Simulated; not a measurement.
**CH4 with CH6Si: superposition error and deformation**

Aim: split the binding of a pair into the counterpoise interaction, the basis-set superposition error and the cost of deforming the fragments.

The runs use an electronic-structure code, Gaussian basis; PBE0-D4 structures, single points in def2-TZVPPD.

Levels: PBE-D4, revPBE-D4, BLYP-D4, r2SCAN-D4, B97M-V, PBE0-D4, B3LYP-D4, HSE06-D4, wB97X-V, wB97M-V, B2PLYP, Hartree-Fock, MP2.

Correlated methods freeze the cores. B3LYP uses VWN-RPA correlation. B2PLYP carries no dispersion term here.

65 further runs of the same task are left out: 8 that didn't finish, 57 set aside as unsound or not needed. Runs told in other sessions of the task aren't counted.

## Step 1: Starting geometry

The relaxed pair: 13 atoms, charge 0, spin multiplicity 1.

Atoms are counted from 1 here; the program's logs count them from 0.

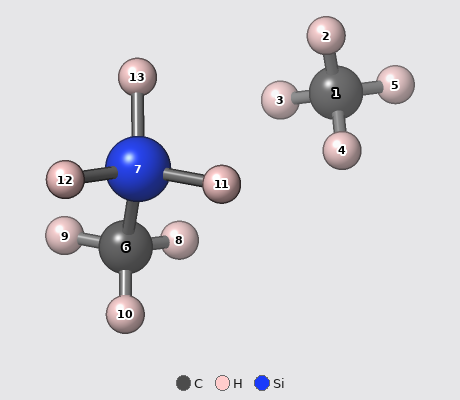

The starting geometry (carbon dark grey, hydrogen pink, silicon blue); atoms are numbered from 1 in the order of the file.

Coordinates:

```
C     0.0711    0.1278   -2.3885
H    -0.9285    0.5602   -2.4164
H     0.0173   -0.8785   -1.9733
H     0.7157    0.7485   -1.7665
H     0.4778    0.0816   -3.3983
C     0.6760   -0.7537    1.5435
Si   -0.6886    0.5222    1.4452
H     1.0971   -0.9491    0.5552
H     0.2968   -1.6961    1.9446
H     1.4823   -0.4084    2.1944
H    -0.1742    1.8027    0.8882
H    -1.2461    0.7961    2.7978
H    -1.7969    0.0468    0.5741
```

Atoms 1 to 5 are fragment A (CH4), the rest fragment B (CH6Si). From earlier runs, pair energy (eV) and counterpoise interaction (kcal/mol):

| method | E(pair) | interaction |
| --- | --- | --- |
| PBE-D4 | -10108.47790 | -1.19 |
| revPBE-D4 | -10114.29235 | -1.04 |
| BLYP-D4 | -10114.65702 | -0.81 |
| r2SCAN-D4 | -10113.84518 | -0.86 |
| B97M-V | -10114.18140 | -0.88 |
| PBE0-D4 | -10109.92098 | -1.08 |
| B3LYP-D4 | -10117.47571 | -0.94 |
| HSE06-D4 | -10109.55797 | -1.07 |
| wB97X-V | -10114.23081 | -0.97 |
| wB97M-V | -10113.43094 | -0.88 |
| B2PLYP | -10110.45681 | -0.02 |
| Hartree-Fock | -10082.77469 | 0.61 |
| MP2 | -10096.93124 | -0.79 |

First each fragment is run alone in its own basis, frozen in the shape it has in the pair (a, b).

## Step 2: PBE-D4/def2-TZVPPD

File a/in.yaml:

```yaml
crystal:
  periodic: [false, false, false]
  atoms:
    - {symbol: C, position_ang: [0.071074, 0.127776, -2.388499]}
    - {symbol: H, position_ang: [-0.928462, 0.560241, -2.416438]}
    - {symbol: H, position_ang: [0.017255, -0.878461, -1.973267]}
    - {symbol: H, position_ang: [0.715749, 0.748544, -1.766480]}
    - {symbol: H, position_ang: [0.477834, 0.081631, -3.398327]}
basis:
  gaussian: {orbitals: "def2-TZVPPD.json"}
hamiltonian: {xc: pbe, dispersion: d4}
```

File b/in.yaml:

```yaml
crystal:
  periodic: [false, false, false]
  atoms:
    - {symbol: C, position_ang: [0.675975, -0.753652, 1.543524]}
    - {symbol: Si, position_ang: [-0.688552, 0.522219, 1.445210]}
    - {symbol: H, position_ang: [1.097130, -0.949123, 0.555196]}
    - {symbol: H, position_ang: [0.296770, -1.696125, 1.944612]}
    - {symbol: H, position_ang: [1.482295, -0.408408, 2.194382]}
    - {symbol: H, position_ang: [-0.174222, 1.802749, 0.888243]}
    - {symbol: H, position_ang: [-1.246134, 0.796122, 2.797848]}
    - {symbol: H, position_ang: [-1.796910, 0.046787, 0.574095]}
basis:
  gaussian: {orbitals: "def2-TZVPPD.json"}
hamiltonian: {xc: pbe, dispersion: d4}
```

The basis file named in the input lies beside it (Basis Set Exchange, JSON).

The same command starts each run, in its folder.

Command:

```console
$ dft run in.yaml --threads 4 --pin off --events-out ev --progress --plain --max-ram 9574MiB
```

Output in a:

```text
Functional definition: PBE
  name "PBE"
  cite "Perdew, Burke & Ernzerhof, Phys. Rev. Lett. 77, 3865 (1996) doi:10.1103/PhysRevLett.77.3865"
  parent pbe
  parameter kappa = 0.804
  parameter beta = 0.06672455060314922
  exchange = pbe_x(kappa = kappa, mu = beta*pi^2/3)
  correlation = pbe_c(beta = beta)
410 factors; their error is unknown
mean field evaluation 1: about -1093.6307 eV, gradient 5.8e1 eV
mean field evaluation 2: about -1085.4245 eV, gradient 7.3e1 eV
mean field evaluation 4: about -1101.1086 eV, gradient 2.4e-1 eV
mean field evaluation 8: about -1101.0903 eV, gradient 3.0e-3 eV
mean field -1101.09032901 eV, -40.4643232451 hartree, gradient 6.1e-6 eV, S^2 0.000000; 0 other end points of the search recorded, 0 dependent functions left out
reference -1101.09036010 eV, -40.4643243878 hartree; 5, 5 occupied and 100, 100 virtual orbitals, 410 factors
Total energy: -1101.11413091 eV, -40.4651979489 hartree
```

Log of b, shortened:

```text
[... 4 set-up lines as earlier in the session ...]
[...]
833 factors; their error is unknown
[...]
mean field -9007.20861686 eV, -331.0088113644 hartree, gradient 8.0e-5 eV, S^2 0.000000; 0 other end points of the search recorded, 0 dependent functions left out
reference -9007.20865937 eV, -331.0088129267 hartree; 13, 13 occupied and 174, 174 virtual orbitals, 833 factors
Total energy: -9007.31051783 eV, -331.0125561561 hartree
```

Wall times: 0.3 s (a), 0.95 s (b) on 4 threads of Arm Neoverse V1, shared host.

## Step 3: r2SCAN-D4/def2-TZVPPD

The same edit goes into each in.yaml of step 2 (a, b):

```diff
-hamiltonian: {xc: pbe, dispersion: d4}
+hamiltonian: {xc: r2scan, dispersion: d4}
```

Each run has its own folder and the same command.

Command:

```console
$ dft run in.yaml --threads 4 --pin off --events-out ev --progress --plain --max-ram 9574MiB
```

a printed, shortened:

```text
Functional definition: r2SCAN
  name "r2SCAN"
  cite "Furness, Kaplan, Ning, Perdew & Sun, J. Phys. Chem. Lett. 11, 8208 (2020) doi:10.1021/acs.jpclett.0c02405"
  cite "Furness, Kaplan, Ning, Perdew & Sun, J. Phys. Chem. Lett. 11, 9248 (2020) doi:10.1021/acs.jpclett.0c03077"
  parent r2scan
[...]
410 factors; their error is unknown
[...]
mean field -1102.08564483 eV, -40.5009004269 hartree, gradient 9.0e-6 eV, S^2 0.000000; 0 other end points of the search recorded, 0 dependent functions left out
reference -1102.08565240 eV, -40.5009007051 hartree; 5, 5 occupied and 100, 100 virtual orbitals, 410 factors
Total energy: -1102.09130251 eV, -40.5011083429 hartree
```

Log of b, shortened:

```text
[... 5 set-up lines as earlier in the session ...]
[...]
833 factors; their error is unknown
[...]
mean field -9011.69086714 eV, -331.1735310238 hartree, gradient 6.1e-5 eV, S^2 0.000000; 0 other end points of the search recorded, 0 dependent functions left out
reference -9011.69087921 eV, -331.1735314674 hartree; 13, 13 occupied and 174, 174 virtual orbitals, 833 factors
Total energy: -9011.71482547 eV, -331.1744114765 hartree
```

They took 0.65 s (a), 1.9 s (b) on 4 threads of Arm Neoverse V1, shared host.

## Step 4: PBE0-D4/def2-TZVPPD

Each input of step 3 (a, b) changes in the same lines:

```diff
-hamiltonian: {xc: r2scan, dispersion: d4}
+hamiltonian: {xc: pbe0, dispersion: d4}
+output: {orbitals: {seedname: orbitals}}
```

One command serves all of them, each in its own folder.

Command:

```console
$ dft run in.yaml --threads 4 --pin off --events-out ev --progress --plain --max-ram 9574MiB
```

Log of a, shortened:

```text
Functional definition: PBE0
  name "PBE0"
  cite "Adamo & Barone, J. Chem. Phys. 110, 6158 (1999) doi:10.1063/1.478522"
[... 2 set-up lines as earlier in the session ...]
[...]
410 factors; their error is unknown
[...]
mean field -1101.39266150 eV, -40.4754337593 hartree, gradient 4.2e-5 eV, S^2 0.000000; 0 other end points of the search recorded, 0 dependent functions left out
reference -1101.39268266 eV, -40.4754345369 hartree; 5, 5 occupied and 100, 100 virtual orbitals, 410 factors
Total energy: -1101.41177298 eV, -40.4761360934 hartree
```

b printed, shortened:

```text
[... 5 set-up lines as earlier in the session ...]
[...]
850 factors; their error is unknown
[...]
mean field -9008.37658400 eV, -331.0517333650 hartree, gradient 3.6e-5 eV, S^2 0.000000; 0 other end points of the search recorded, 0 dependent functions left out
reference -9008.37661407 eV, -331.0517344699 hartree; 13, 13 occupied and 174, 174 virtual orbitals, 850 factors
Total energy: -9008.46091588 eV, -331.0548325046 hartree
```

Wall times: 0.3 s (a), 1.1 s (b) on 4 threads of Arm Neoverse V1, shared host.

Fields of b:

Orbitals, density, ELF and potential are computed afterwards from the orbital file.

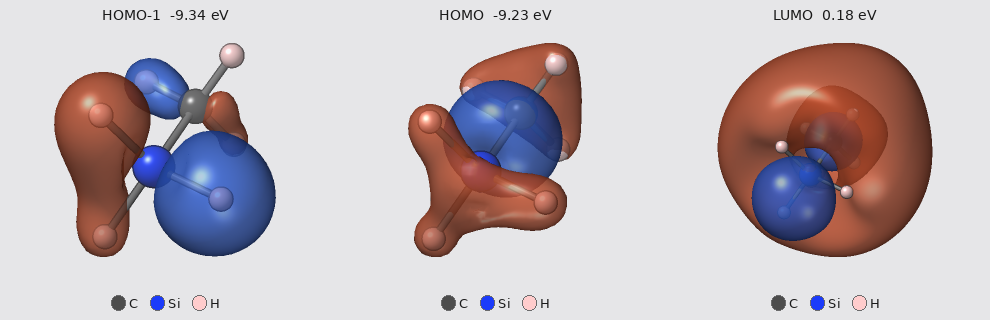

PBE0-D4/def2-TZVPPD orbitals near the gap, drawn at the value that encloses 70 % of each; the two colours are the two signs.

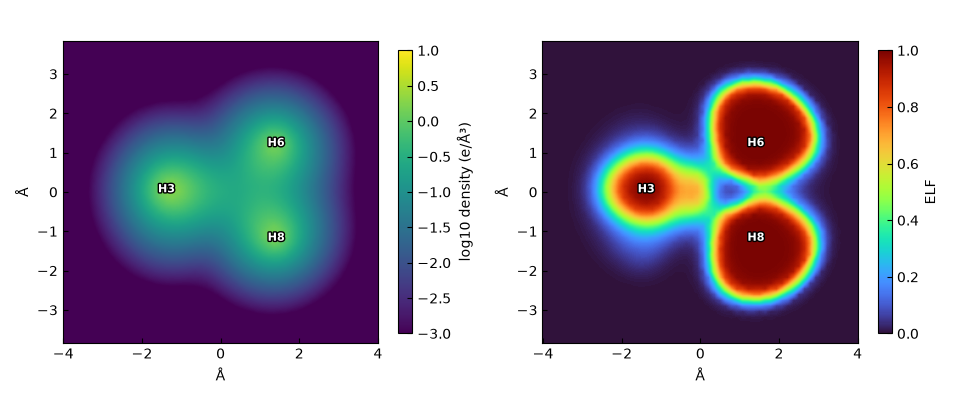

Density (left) and ELF (right) in a plane through or near 3 of the atoms.

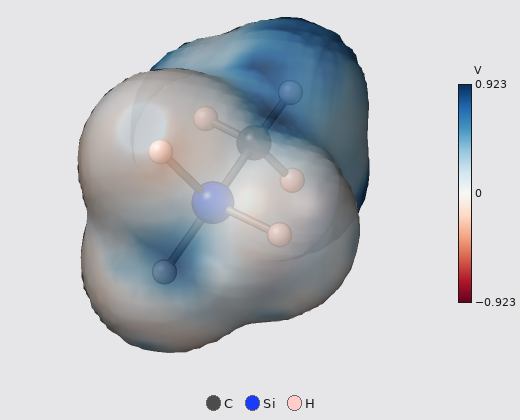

The potential that a unit positive charge feels on the 0.002 e/bohr³ surface, from -0.16 to 0.92 V.

## Step 5: B3LYP-D4/def2-TZVPPD

Each input of step 4 (a, b) changes in the same lines:

```diff
-hamiltonian: {xc: pbe0, dispersion: d4}
-output: {orbitals: {seedname: orbitals}}
+hamiltonian: {xc: {name: B3LYP}, dispersion: d4}
```

Each run has its own folder and the same command.

Command:

```console
$ dft run in.yaml --threads 4 --pin off --events-out ev --progress --plain --max-ram 9574MiB
```

Output in a, shortened:

```text
Functional definition: B3LYP
  name "B3LYP"
  cite "Stephens, Devlin, Chabalowski & Frisch, J. Phys. Chem. 98, 11623 (1994) doi:10.1021/j100096a001"
  cite "Becke, Phys. Rev. A 38, 3098 (1988) doi:10.1103/PhysRevA.38.3098"
  cite "Lee, Yang & Parr, Phys. Rev. B 37, 785 (1988) doi:10.1103/PhysRevB.37.785"
  cite "Vosko, Wilk & Nusair, Can. J. Phys. 58, 1200 (1980) doi:10.1139/p80-159"
[...]
410 factors; their error is unknown
[...]
mean field -1103.12624926 eV, -40.5391419347 hartree, gradient 5.5e-5 eV, S^2 0.000000; 0 other end points of the search recorded, 0 dependent functions left out
reference -1103.12643898 eV, -40.5391489064 hartree; 5, 5 occupied and 100, 100 virtual orbitals, 410 factors
Total energy: -1103.16425086 eV, -40.5405384675 hartree
```

Output in b, shortened:

```text
[... 6 set-up lines as earlier in the session ...]
[...]
843 factors; their error is unknown
[...]
mean field -9014.10428314 eV, -331.2622224262 hartree, gradient 3.5e-5 eV, S^2 0.000000; 0 other end points of the search recorded, 0 dependent functions left out
reference -9014.10453360 eV, -331.2622316304 hartree; 13, 13 occupied and 174, 174 virtual orbitals, 843 factors
Total energy: -9014.26896181 eV, -331.2682742557 hartree
```

Times: 0.35 s (a), 1.3 s (b) on 4 threads of Arm Neoverse V1, shared host.

## Step 6: wB97X-V/def2-TZVPPD

The same edit goes into each in.yaml of step 5 (a, b):

```diff
-hamiltonian: {xc: {name: B3LYP}, dispersion: d4}
+hamiltonian: {xc: {name: wB97X-V}}
```

The same command starts each run, in its folder.

Command:

```console
$ dft run in.yaml --threads 4 --pin off --events-out ev --progress --plain --max-ram 9574MiB
```

Log of a, shortened:

```text
Functional definition: wB97X-V
  name "wB97X-V"
  cite "Mardirossian & Head-Gordon, Phys. Chem. Chem. Phys. 16, 9904 (2014) doi:10.1039/C3CP54374A"
  cite "Becke, J. Chem. Phys. 107, 8554 (1997) doi:10.1063/1.475007"
  cite "Vydrov & Van Voorhis, J. Chem. Phys. 133, 244103 (2010) doi:10.1063/1.3521275"
[...]
      + integral(e_c_pw_opposite_spin*poly(b97_u_opposite, cos0, cos1)) + vv10(b, c)
410 factors; their error is unknown
151 factors; integrals over basis functions are off by at most 1.7e-5 eV
[...]
mean field -1102.51109599 eV, -40.5165354688 hartree, gradient 3.4e-5 eV, S^2 0.000000; 0 other end points of the search recorded, 0 dependent functions left out
reference -1102.51109467 eV, -40.5165354204 hartree; 5, 5 occupied and 100, 100 virtual orbitals, 410 factors
Total energy: -1102.51109467 eV, -40.5165354204 hartree
```

Output in b, shortened:

```text
[... 5 set-up lines as earlier in the session ...]
[...]
      + integral(e_c_pw_opposite_spin*poly(b97_u_opposite, cos0, cos1)) + vv10(b, c)
843 factors; their error is unknown
273 factors; integrals over basis functions are off by at most 1.3e-5 eV
[...]
mean field -9011.67575995 eV, -331.1729758448 hartree, gradient 2.6e-5 eV, S^2 0.000000; 0 other end points of the search recorded, 0 dependent functions left out
reference -9011.67575794 eV, -331.1729757710 hartree; 13, 13 occupied and 174, 174 virtual orbitals, 843 factors
Total energy: -9011.67575794 eV, -331.1729757710 hartree
```

They took 0.9 s (a), 3.3 s (b) on 4 threads of Arm Neoverse V1, shared host.

## Step 7: wB97M-V/def2-TZVPPD

Each input of step 6 (a, b) changes in the same lines:

```diff
-hamiltonian: {xc: {name: wB97X-V}}
+hamiltonian: {xc: {name: wB97M-V}}
```

Each run has its own folder and the same command.

Command:

```console
$ dft run in.yaml --threads 4 --pin off --events-out ev --progress --plain --max-ram 9574MiB
```

Log of a, shortened:

```text
Functional definition: wB97M-V
  name "wB97M-V"
  cite "Mardirossian & Head-Gordon, J. Chem. Phys. 144, 214110 (2016) doi:10.1063/1.4952647"
[... 2 set-up lines as earlier in the session ...]
  # Of w^i u^j: cxij and so on, Table III.
[...]
  gx(w, u) = 1 - cx + cx01*u + cx10*w
[...]
      + integral(e_c_pw_mod_opposite_spin*gos(b97_w_opposite, b97_u_opposite)) + vv10(b, c)
410 factors; their error is unknown
151 factors; integrals over basis functions are off by at most 1.7e-5 eV
[...]
mean field -1101.86657310 eV, -40.4928496895 hartree, gradient 2.7e-5 eV, S^2 0.000000; 0 other end points of the search recorded, 0 dependent functions left out
reference -1101.86660581 eV, -40.4928508915 hartree; 5, 5 occupied and 100, 100 virtual orbitals, 410 factors
Total energy: -1101.86660581 eV, -40.4928508915 hartree
```

Log of b, shortened:

```text
[... 5 set-up lines as earlier in the session ...]
  # Of w^i u^j: cxij and so on, Table III.
[...]
  gx(w, u) = 1 - cx + cx01*u + cx10*w
[...]
      + integral(e_c_pw_mod_opposite_spin*gos(b97_w_opposite, b97_u_opposite)) + vv10(b, c)
838 factors; their error is unknown
273 factors; integrals over basis functions are off by at most 1.3e-5 eV
[...]
mean field -9011.52357284 eV, -331.1673830718 hartree, gradient 1.2e-5 eV, S^2 0.000000; 0 other end points of the search recorded, 0 dependent functions left out
reference -9011.52362444 eV, -331.1673849680 hartree; 13, 13 occupied and 174, 174 virtual orbitals, 838 factors
Total energy: -9011.52362444 eV, -331.1673849680 hartree
```

Wall times: 0.95 s (a), 3.9 s (b) on 4 threads of Arm Neoverse V1, shared host.

## Step 8: B2PLYP/def2-TZVPPD

The same edit goes into each in.yaml of step 7 (a, b):

```diff
-hamiltonian: {xc: {name: wB97M-V}}
+hamiltonian: {xc: {name: B2PLYP}}
```

The same command starts each run, in its folder.

Command:

```console
$ dft run in.yaml --threads 4 --pin off --events-out ev --progress --plain --max-ram 9574MiB
```

Log of a, shortened:

```text
Functional definition: B2PLYP
  name "B2PLYP"
  cite "Grimme, J. Chem. Phys. 124, 034108 (2006) doi:10.1063/1.2148954"
[... 2 set-up lines as earlier in the session ...]
[...]
575 factors; integrals over basis functions are off by at most 1.1e-3 eV
[...]
mean field -1099.97320454 eV, -40.4232696782 hartree, gradient 7.0e-7 eV, S^2 0.000000; 0 other end points of the search recorded, 0 dependent functions left out
1 core orbitals not correlated: weight in the atoms' cores, before any rotation towards them, 1.000 or more for the frozen orbitals, at most 0.000 for the correlated occupied ones
reference -1099.97331706 eV, -40.4232738133 hartree; 4, 4 occupied and 100, 100 virtual orbitals, 575 factors
second order -6.46473517 eV of doubles, -0.00000000 eV of singles
Total energy: -1101.71879556 eV, -40.4874189650 hartree
```

b printed, shortened:

```text
[... 5 set-up lines as earlier in the session ...]
[...]
1025 factors; integrals over basis functions are off by at most 1.1e-3 eV
[...]
mean field -9005.88550213 eV, -330.9601877948 hartree, gradient 7.4e-6 eV, S^2 0.000000; 0 other end points of the search recorded, 0 dependent functions left out
6 core orbitals not correlated: weight in the atoms' cores, before any rotation towards them, 1.000 or more for the frozen orbitals, at most 0.000 for the correlated occupied ones
reference -9005.88565623 eV, -330.9601934579 hartree; 7, 7 occupied and 174, 174 virtual orbitals, 1025 factors
second order -10.54448499 eV of doubles, -0.00000000 eV of singles
Total energy: -9008.73266718 eV, -331.0648191805 hartree
```

Wall times: 0.5 s (a), 2 s (b) on 4 threads of Arm Neoverse V1, shared host.

## Step 9: BLYP-D4/def2-TZVPPD

The same edit goes into each in.yaml of step 8 (a, b):

```diff
-hamiltonian: {xc: {name: B2PLYP}}
+hamiltonian: {xc: {name: BLYP}, dispersion: d4}
```

One command serves all of them, each in its own folder.

Command:

```console
$ dft run in.yaml --threads 4 --pin off --events-out ev --progress --plain --max-ram 9574MiB
```

a printed, shortened:

```text
Functional definition: BLYP
  name "BLYP"
[... 2 set-up lines as earlier in the session ...]
[...]
410 factors; their error is unknown
[...]
mean field -1102.10558452 eV, -40.5016331970 hartree, gradient 3.3e-6 eV, S^2 0.000000; 0 other end points of the search recorded, 0 dependent functions left out
reference -1102.10585367 eV, -40.5016430881 hartree; 5, 5 occupied and 100, 100 virtual orbitals, 410 factors
Total energy: -1102.16297052 eV, -40.5037420938 hartree
```

Log of b, shortened:

```text
[... 4 set-up lines as earlier in the session ...]
[...]
833 factors; their error is unknown
[...]
mean field -9012.22534855 eV, -331.1931728536 hartree, gradient 3.4e-5 eV, S^2 0.000000; 0 other end points of the search recorded, 0 dependent functions left out
reference -9012.22569416 eV, -331.1931855544 hartree; 13, 13 occupied and 174, 174 virtual orbitals, 833 factors
Total energy: -9012.45677549 eV, -331.2016776367 hartree
```

They took 0.4 s (a), 1.1 s (b) on 4 threads of Arm Neoverse V1, shared host.

## Step 10: revPBE-D4/def2-TZVPPD

Each input of step 9 (a, b) changes in the same lines:

```diff
-hamiltonian: {xc: {name: BLYP}, dispersion: d4}
+hamiltonian: {xc: {name: revPBE}, dispersion: d4}
```

Each run has its own folder and the same command.

Command:

```console
$ dft run in.yaml --threads 4 --pin off --events-out ev --progress --plain --max-ram 9574MiB
```

Log of a, shortened:

```text
Functional definition: revPBE
  name "revPBE"
  cite "Zhang & Yang, Phys. Rev. Lett. 80, 890 (1998) doi:10.1103/PhysRevLett.80.890"
[... 1 set-up line as earlier in the session ...]
[...]
410 factors; their error is unknown
[...]
mean field -1102.57771206 eV, -40.5189835644 hartree, gradient 4.8e-6 eV, S^2 0.000000; 0 other end points of the search recorded, 0 dependent functions left out
reference -1102.57775197 eV, -40.5189850308 hartree; 5, 5 occupied and 100, 100 virtual orbitals, 410 factors
Total energy: -1102.68823518 eV, -40.5230452138 hartree
```

Output in b, shortened:

```text
[... 4 set-up lines as earlier in the session ...]
[...]
833 factors; their error is unknown
[...]
mean field -9011.21096421 eV, -331.1558949165 hartree, gradient 3.5e-5 eV, S^2 0.000000; 0 other end points of the search recorded, 0 dependent functions left out
reference -9011.21101875 eV, -331.1558969207 hartree; 13, 13 occupied and 174, 174 virtual orbitals, 833 factors
Total energy: -9011.55768861 eV, -331.1686368031 hartree
```

Wall times: 0.35 s (a), 1 s (b) on 4 threads of Arm Neoverse V1, shared host.

## Step 11: B97M-V/def2-TZVPPD

Each input of step 10 (a, b) changes in the same lines:

```diff
-hamiltonian: {xc: {name: revPBE}, dispersion: d4}
+hamiltonian: {xc: {name: B97M-V}}
```

Each run has its own folder and the same command.

Command:

```console
$ dft run in.yaml --threads 4 --pin off --events-out ev --progress --plain --max-ram 9574MiB
```

Log of a, shortened:

```text
Functional definition: B97M-V
  name "B97M-V"
  cite "Mardirossian & Head-Gordon, J. Chem. Phys. 142, 074111 (2015) doi:10.1063/1.4907719"
[... 2 set-up lines as earlier in the session ...]
  # Of w^i u^j: cxij and so on, Table III.
[...]
  gx(w, u) = cx00 + cx01*u + cx02*u^2 + (cx10 + cx11*u)*w
[...]
  gos(w, u) = cos00 + cos01*u + cos03*u^3 + cos10*w + cos32*w^3*u^2
[...]
      + integral(e_c_pw_mod_opposite_spin*gos(b97_w_opposite, b97_u_opposite)) + vv10(b, c)
410 factors; their error is unknown
[...]
mean field -1102.89636421 eV, -40.5306938146 hartree, gradient 3.4e-5 eV, S^2 0.000000; 0 other end points of the search recorded, 0 dependent functions left out
reference -1102.89640496 eV, -40.5306953123 hartree; 5, 5 occupied and 100, 100 virtual orbitals, 410 factors
Total energy: -1102.89640496 eV, -40.5306953123 hartree
```

Log of b, shortened:

```text
[... 5 set-up lines as earlier in the session ...]
  # Of w^i u^j: cxij and so on, Table III.
[...]
  gx(w, u) = cx00 + cx01*u + cx02*u^2 + (cx10 + cx11*u)*w
[...]
  gos(w, u) = cos00 + cos01*u + cos03*u^3 + cos10*w + cos32*w^3*u^2
[...]
      + integral(e_c_pw_mod_opposite_spin*gos(b97_w_opposite, b97_u_opposite)) + vv10(b, c)
833 factors; their error is unknown
[...]
mean field -9011.24509334 eV, -331.1571491388 hartree, gradient 3.4e-5 eV, S^2 0.000000; 0 other end points of the search recorded, 0 dependent functions left out
reference -9011.24515412 eV, -331.1571513725 hartree; 13, 13 occupied and 174, 174 virtual orbitals, 833 factors
Total energy: -9011.24515412 eV, -331.1571513725 hartree
```

Wall times: 1.1 s (a), 3.9 s (b) on 4 threads of Arm Neoverse V1, shared host.

(Part 1 of 3 ends here.)
